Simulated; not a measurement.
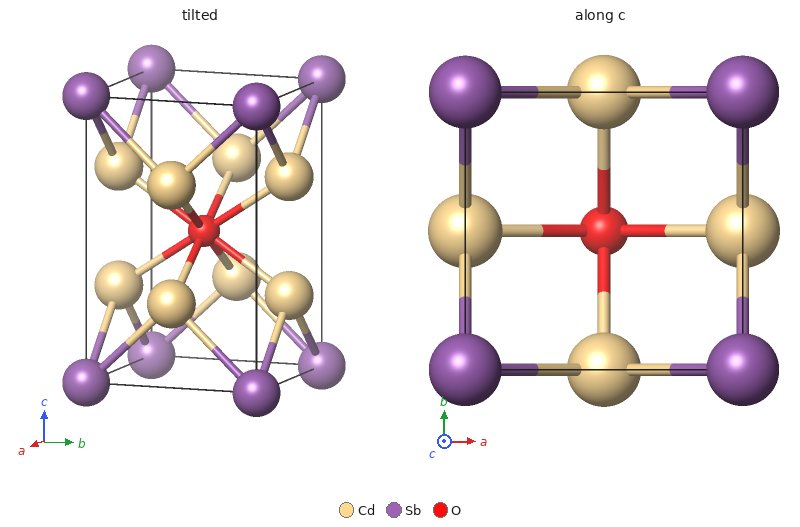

Drawn in the ball-and-stick manner and seen slightly off an axis and along the c axis. Atoms at the boundary of the conventional unit cell (the box) are drawn once for each face, edge or corner they touch. Cell: a = 4.44 Å, b = 4.44 Å, c = 7.06 Å, α = 90.00°, β = 90.00°, γ = 90.00°.

The structure comes from a structure type filled with these elements by a generator (whether the compound takes this form wasn't checked). Earlier steps of the study may have refined or changed the cell and positions. An electronic-structure calculation with the program was run on it.

### State composition, symmetry and coordination.

The formula is Cd4SbO. The atoms follow space group P4/mmm (No. 123); the Bravais lattice is primitive tetragonal. Atoms per cell: 6 (4 Cd, 1 Sb, 1 O). Sb is linked to eight Cd in a distorted cubic arrangement at about 3.0 Å. About every O there are eight Cd in a cubic arrangement at about 2.7 Å. Not all metal-metal contacts are counted. The bonds build a three-dimensional framework.

All computed values are from the program, DFT PBE, scalar-relativistic, plane waves, PAW. Settings: plane waves up to 420 eV, an 8×8×6 mesh of k-points, Gaussian smearing of 0.1 eV, no spin polarisation.

### How large a gap does the method give, if there is one?

A metal: bands cross the Fermi level.

### How are the electrons shared out in a Bader analysis?

Cd +0.36 e; Sb -0.38 e; O -1.07 e.

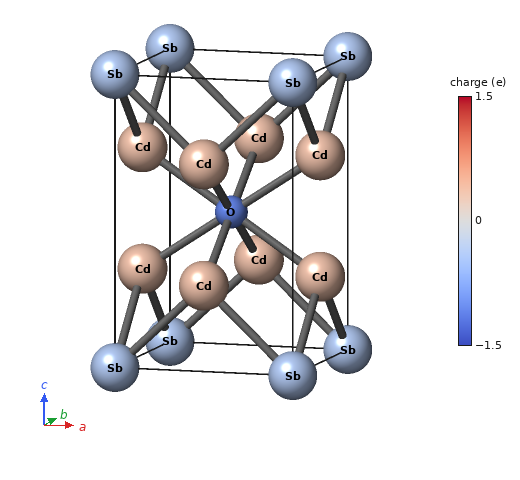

The atoms coloured by those charges. The run's cell of 6 atoms is drawn.

### Is this the optimised geometry for these settings?

Yes. All forces vanish to within 0.01 eV/Å. The pressure is 0.0 GPa, close to zero.

Cost: the PBE single point behind this (6 atoms in its input) took 2.1 min of wall time on one thread of Intel Xeon at 2.7 GHz, with a peak memory of 0.94 GiB. Launch command: `dft run input.yaml --threads 1 --pin off --max-ram 2560MiB --backend cpu --events-out ev --progress --plain --runs-dir out`. The host was shared, so the time is rough. The program was a development build.
